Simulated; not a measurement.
**Single-point calculation of NiS (part 1 of 2)**

System: NiS (8 atoms in the cell).
Method: DFT, PBE, plane waves, PAW, Ueff = 6.2 eV on Ni d, spin-polarised.

The structure derives from an entry of the Crystallography Open Database.

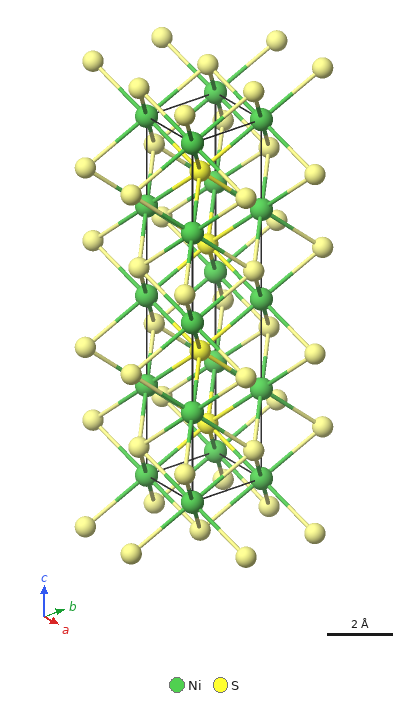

**Figure 1.** The structure (ball-and-stick view of the cell of the calculation, seen slightly off an axis; neighbours outside the cell are drawn fainter).

## The input
```yaml
crystal:
  lattice:
    - [3.5652471566, -0.0030253376, 0.0]
    - [-1.7852435975, 3.0921326148, 0.0]
    - [0.0, 0.0, 11.4540749428]
  atoms:
    - { symbol: Ni, position: [0.0, 0.0, 0.0], spin: 2.0 }
    - { symbol: Ni, position: [0.0, 0.0, 0.25], spin: 2.0 }
    - { symbol: S, position: [0.3333704219, 0.666685211, 0.125] }
    - { symbol: S, position: [0.6666295781, 0.3333147891, 0.375] }
    - { symbol: Ni, position: [0.0, 0.0, 0.5], spin: -2.0 }
    - { symbol: Ni, position: [0.0, 0.0, 0.75], spin: -2.0 }
    - { symbol: S, position: [0.3333704219, 0.666685211, 0.625] }
    - { symbol: S, position: [0.6666295781, 0.3333147891, 0.875] }
basis:
  ecutwfc: 300
  ecutrho_ratio: 4
kpoints:
  mp_grid: { grid: [4, 4, 2] }
hamiltonian:
  xc: pbe
  hubbard: { sites: [{ species: Ni, l: d, u_eff: 6.2 }] }
scf:
  occupations: { method: gaussian, width: 0.05 }
output:
  forces: true
  stress: true
  eigenvalues: true
  populations: true
  hubbard: { sites: [{ species: Ni, l: d }] }
magnetization:
  spin_polarized: true
```

Launched with:
```bash
dft run input.yaml --threads 1 --pin off --max-ram 2560MiB --backend cpu --events-out ev --progress --plain --runs-dir out
```

## Output
```
Warning: basis.ecutwfc = 300 eV is below the records' recommended 420 eV, and the density's cutoff is lower with it unless basis.ecutrho_ratio is high enough to keep the records' density cutoff: compare with a run at a higher cutoff
Warning: basis.ecutrho_ratio = 4 (ecutrho = 1200 eV) is below the records' recommended 1680 eV
Ni: projections on atomic orbitals take those of the free atom [Ne] 3s2 3p6 3d8 4s2, of charge +0.00 (hamiltonian.pseudopotentials.projection_atoms); the dataset's partial waves leave at most 1.6e-6 of an orbital's norm unspanned inside its sphere
S: projections on atomic orbitals take those of the free atom [Ne] 3s2 3p4, of charge +0.00 (hamiltonian.pseudopotentials.projection_atoms); the dataset's partial waves leave at most 1.6e-7 of an orbital's norm unspanned inside its sphere
Engine: dft, aarch64-unknown-linux-gnu
Pseudopotentials: kind: paw
Pseudopotential: Ni, paw, valence charge 18, recommended cutoff 420 eV (normal), Ni.paw
Pseudopotential: S, paw, valence charge 6, recommended cutoff 420 eV (normal), S.paw
Functional definition: PBE
  parameter kappa = 0.804
  parameter beta = 0.06672455060314922
  exchange = pbe_x(kappa = kappa, mu = beta*pi^2/3)
  correlation = pbe_c(beta = beta)
Crystal: 8 atoms, lattice volume = 126.210 Å³
Basis set: ecut = 300 eV, 1437 PW (Γ), exchange–correlation on 48×48×144 points (8 copies of the dense FFT grid, shifted against one another)
Bands: 63, of which v1, the nominal top of the filled ones, is band 48 counted from 1 (47 counted from 0)
Symmetry: 4 space group operations
Space group: Amm2 (ITA 38), of the structure as read, at distance tolerance 5.0e-5 Å
Magnetic group: BNS 38.192 (UNI 290), of the structure as read, at distance tolerance 5.0e-5 Å
k-points: 14 of 32 (time reversal used)
Non-local potential: Ni, projectors of the file, l = 0: 3, l = 1: 2, l = 2: 3, l = 3: 1
Non-local potential: S, projectors of the file, l = 0: 2, l = 1: 2, l = 2: 2
PAW form: soft (Blöchl's): semilocal exchange-correlation on the pseudo side does not see the compensation charge
PAW one-centre angular grid: Ni, 590 points (default); XC on 64 Gauss nodes
PAW one-centre angular grid: S, 110 points (default); XC on 64 Gauss nodes
Initial density: superposition of atomic densities (chi_scale 0.1, normalization cell)
Starting moments: Σ|m| = 8 μB on 4 of 8 sites
Starting magnetic order: antiferromagnet; a translation exchanges its spin sublattices: spin-degenerate at every k-point
Initial wavefunctions: pseudopotential atomic-orbital guess
Functional: x = pbe(κ = 0.804, μ = 0.2195149727645171), c = pbe(β = 0.06672455060314922)
SCF iter   1: F=—  HF=-26954.718051 eV  |F-HF|=—  |Δ(HF+E_count)|=         —  Δρ=1.36e-1 (↑1.36e-1 ↓1.36e-1)  dr2=3.37e1  dr2_m=1.17e1  M=0.000 μB ∫|m|=3.108 μB  β_m=0.30  ethr=3.10e-3  ⟨swp⟩=5.4  Hψ=3008  notcnv=0  defer=11
preconditioner: auto → Kerker (q_TF=auto, 2.607 Å⁻¹)  [metal: Δε(μ)=0.026 eV  Ē_g=10.180 eV  σ=0.050 eV  W_gap=0.28  n_scr=38 (ndim 8)  ℏωp=26.4 eV  f_vac=0.000  D(μ)=7.86/eV (n_scr^D=66)]
spin=Collinear: Kerker preconditioning applied to the charge; magnetization (m = ρ↑ − ρ↓) channel mixes plain (no charge-response kernel on spin).
SCF iter   2: F=—  HF=-26955.005201 eV  |F-HF|=—  |Δ(HF+E_count)|=   2.87e-1  Δρ=3.82e-2 (↑3.82e-2 ↓3.82e-2)  dr2=7.65e-1  dr2_m=1.06e0  M=0.000 μB ∫|m|=5.360 μB  β_m=0.30  ethr=3.10e-3  ⟨swp⟩=2.9  Hψ=1750  notcnv=0  defer=128
preconditioner: auto → Resta (q_TF=auto, 2.607 Å⁻¹)  ε∞=8.6  [insulator: Δε(μ)=0.120 eV  Ē_g=9.620 eV  σ=0.050 eV  W_gap=0.66  n_scr=38 (ndim 8)  ℏωp=26.4 eV  f_vac=0.000  D(μ)=3.91/eV (n_scr^D=38)  ε∞_Penn≈8.6]
spin=Collinear: Resta preconditioning applied to the charge; magnetization (m = ρ↑ − ρ↓) channel mixes plain (no charge-response kernel on spin).
SCF iter   3: F=—  HF=-26956.519955 eV  |F-HF|=—  |Δ(HF+E_count)|=    1.51e0  Δρ=2.85e-2 (↑2.85e-2 ↓2.85e-2)  dr2=5.22e-1  dr2_m=6.00e-1  M=0.000 μB ∫|m|=5.419 μB  β_m=0.30  ethr=7.97e-4  ⟨swp⟩=2.1  Hψ=1479  notcnv=0  defer=132
SCF iter   4: F=—  HF=-26957.576236 eV  |F-HF|=—  |Δ(HF+E_count)|=    1.06e0  Δρ=1.63e-2 (↑1.63e-2 ↓1.63e-2)  dr2=1.47e-1  dr2_m=2.55e-1  M=0.000 μB ∫|m|=5.675 μB  β_m=1.00  ethr=5.44e-4  ⟨swp⟩=2.4  Hψ=1572  notcnv=0  defer=132
SCF iter   5: F=—  HF=-26958.451337 eV  |F-HF|=—  |Δ(HF+E_count)|=   8.75e-1  Δρ=2.26e-2 (↑2.26e-2 ↓2.26e-2)  dr2=1.03e0  dr2_m=3.35e-1  M=0.000 μB ∫|m|=6.526 μB  β_m=1.00  ethr=1.53e-4  ⟨swp⟩=2.1  Hψ=1658  notcnv=0  defer=132
SCF iter   6: F=—  HF=-26958.986436 eV  |F-HF|=—  |Δ(HF+E_count)|=   5.35e-1  Δρ=1.11e-2 (↑1.11e-2 ↓1.11e-2)  dr2=4.87e-1  dr2_m=1.55e-2  M=0.000 μB ∫|m|=6.676 μB  β_m=1.00  ethr=1.53e-4  ⟨swp⟩=2.1  Hψ=1622  notcnv=0  defer=134
SCF iter   7: F=—  HF=-26959.423407 eV  |F-HF|=—  |Δ(HF+E_count)|=   4.37e-1  Δρ=9.00e-3 (↑9.00e-3 ↓9.00e-3)  dr2=3.54e-1  dr2_m=1.35e-2  M=0.000 μB ∫|m|=6.799 μB  β_m=0.30  ethr=1.53e-4  ⟨swp⟩=2.0  Hψ=1356  notcnv=0  defer=138
Mixer restart at iter 7: flushing history
spin-set hold released at iteration 7 (site moments contracting): the magnetisation degrees of freedom join the quasi-Newton model from the next iteration; the mixer history was flushed
SCF iter   8: F=—  HF=-26959.710083 eV  |F-HF|=—  |Δ(HF+E_count)|=   2.87e-1  Δρ=6.20e-3 (↑6.20e-3 ↓6.20e-3)  dr2=1.40e-1  dr2_m=1.77e-2  M=0.000 μB ∫|m|=6.845 μB  β_m=0.65  ethr=1.53e-4  ⟨swp⟩=2.3  Hψ=1345  notcnv=0  defer=126
SCF iter   9: F=—  HF=-26960.184758 eV  |F-HF|=—  |Δ(HF+E_count)|=   4.75e-1  Δρ=1.30e-2 (↑1.30e-2 ↓1.30e-2)  dr2=4.64e-1  dr2_m=7.25e-2  M=0.000 μB ∫|m|=7.164 μB  β_m=0.62  ethr=1.46e-4  ⟨swp⟩=2.3  Hψ=1431  notcnv=0  defer=126
SCF iter  10: F=—  HF=-26960.125159 eV  |F-HF|=—  |Δ(HF+E_count)|=   5.96e-2  Δρ=2.78e-3 (↑2.78e-3 ↓2.78e-3)  dr2=1.07e-2  dr2_m=7.35e-3  M=0.000 μB ∫|m|=7.165 μB  β_m=0.76  ethr=1.46e-4  ⟨swp⟩=2.0  Hψ=1508  notcnv=0  defer=126
SCF iter  11: F=—  HF=-26960.136640 eV  |F-HF|=—  |Δ(HF+E_count)|=   1.15e-2  Δρ=6.68e-4 (↑6.68e-4 ↓6.68e-4)  dr2=9.12e-4  dr2_m=3.01e-5  M=0.000 μB ∫|m|=7.101 μB  β_m=0.88  ethr=1.12e-5  ⟨swp⟩=2.3  Hψ=1415  notcnv=0  defer=126
SCF iter  12: F=—  HF=-26960.136755 eV  |F-HF|=—  |Δ(HF+E_count)|=   1.15e-4  Δρ=3.69e-4 (↑3.69e-4 ↓3.69e-4)  dr2=2.83e-4  dr2_m=5.30e-5  M=0.000 μB ∫|m|=7.100 μB  β_m=0.94  ethr=9.50e-7  ⟨swp⟩=2.0  Hψ=1370  notcnv=0  defer=126
SCF iter  13: F=—  HF=-26960.136766 eV  |F-HF|=—  |Δ(HF+E_count)|=   1.14e-5  Δρ=8.63e-5 (↑8.63e-5 ↓8.63e-5)  dr2=2.01e-5  dr2_m=2.11e-6  M=0.000 μB ∫|m|=7.101 μB  β_m=0.97  ethr=2.95e-7  ⟨swp⟩=2.0  Hψ=1162  notcnv=0  defer=126
SCF iter  14: F=—  HF=-26960.136773 eV  |F-HF|=—  |Δ(HF+E_count)|=   6.65e-6  Δρ=2.80e-5 (↑2.80e-5 ↓2.80e-5)  dr2=1.22e-6  dr2_m=3.44e-7  M=0.000 μB ∫|m|=7.101 μB  β_m=0.99  ethr=2.09e-8  ⟨swp⟩=2.0  Hψ=1072  notcnv=0  defer=126
SCF iter  15: F=—  HF=-26960.136775 eV  |F-HF|=—  |Δ(HF+E_count)|=   2.11e-6  Δρ=1.90e-5 (↑1.90e-5 ↓1.90e-5)  dr2=1.15e-6  dr2_m=9.62e-8  M=0.000 μB ∫|m|=7.100 μB  β_m=0.99  ethr=1.27e-9  ⟨swp⟩=2.0  Hψ=1428  notcnv=0  defer=126
SCF iter  16: F=-26960.136775 eV  HF=-26960.136775 eV  |F-HF|=1.98e-8  |Δ(HF+E_count)|=   4.90e-8  Δρ=3.67e-6 (↑3.67e-6 ↓3.67e-6)  dr2=2.44e-8  dr2_m=7.03e-9  M=0.000 μB ∫|m|=7.100 μB  ethr=1.04e-10  ⟨swp⟩=8.3  Hψ=4146  notcnv=0
SCF 1 converged in 16 iterations: F = -26960.136775 eV  dr2 = 2.44e-8
  greatest PAW one-centre occupation: 1.003 electrons in one spin orbital (limit 2), on the Ni atom at site 5 (counted from 0), in its partial waves of l = 1
Symmetry: 2 space group operations
k-points: 20 of 32 (time reversal used)
Initial density: read from a saved state, or passed on in memory by an earlier SCF of this step, an earlier step, the calling program or the single point that the run made first
Starting moments: Σ|m| = 8 μB on 4 of 8 sites; this step starts from the density that it was given
Initial wavefunctions: those read from a saved state, or passed on in memory by an earlier step or the calling program
the translation (0, 0, 0.5) carries every atom to within crystal.symmetry.tolerance of an atom of its element with the starting moment reversed, but both spin channels are solved: the run starts from a saved state that isn't shown to keep it, or this solve from the single point that its walk made first
iter 1 solved again at ethr=2.54e-11 eV; its pass at ethr=1.04e-6 eV (dr2=2.44e-8 eV) is discarded
```

The run behind this (8 atoms in its input) needed 85 s on one thread of Arm Neoverse V1, with a peak memory of 0.89 GiB. The host was shared, so the time is rough. The program was a development build.
